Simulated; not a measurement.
# Infrared spectrum of EuSe from first principles

EuSe, cubic, space group Fm3̄m (No. 225), with a = 6.105 Å. Zone-centre modes computed with PBEsol+U by linear response (a plane-wave cutoff of 420 eV and 8 × 8 × 8 k-points), at the computed lattice constants. Each line is drawn with a width of 4 cm⁻¹, chosen for the plot; the lines are those of transverse modes, and the longitudinal ones of polar modes lie higher.

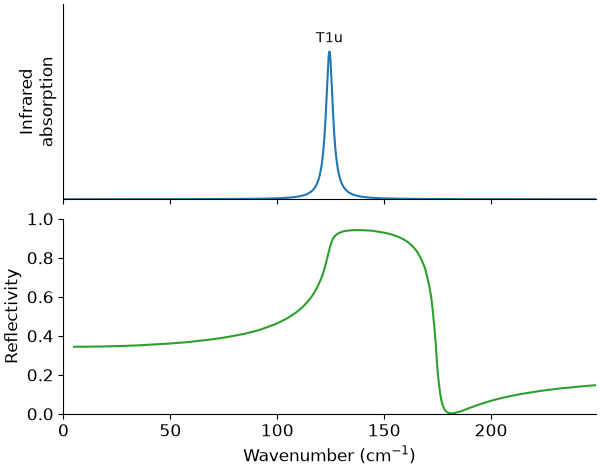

With two atoms in the primitive cell there are 3 optical modes. The two transverse ones lie at 124.4 cm⁻¹; the longitudinal one is lifted by its electric field. The vibrations raise the dielectric constant from 7.44 (electrons alone) to 14.68. By the Lyddane–Sachs–Teller relation the longitudinal partner of the single infrared mode then lies at 175 cm⁻¹. More than 80 % of the light is reflected from about 125 to 165 cm⁻¹: the reststrahlen band. The reflectivity treats each mode as an oscillator whose damping is assumed to be 2 % of its frequency.

The run is spin-polarised and ferromagnetic; other magnetic orders weren't compared here.

Run time: 50 s on 8 threads of Arm Neoverse V1, shared host (DFPT phonons, PBEsol+U, spin-polarised, EuSe, 2 atoms, k-mesh 8×8×8, cutoff 420 eV).
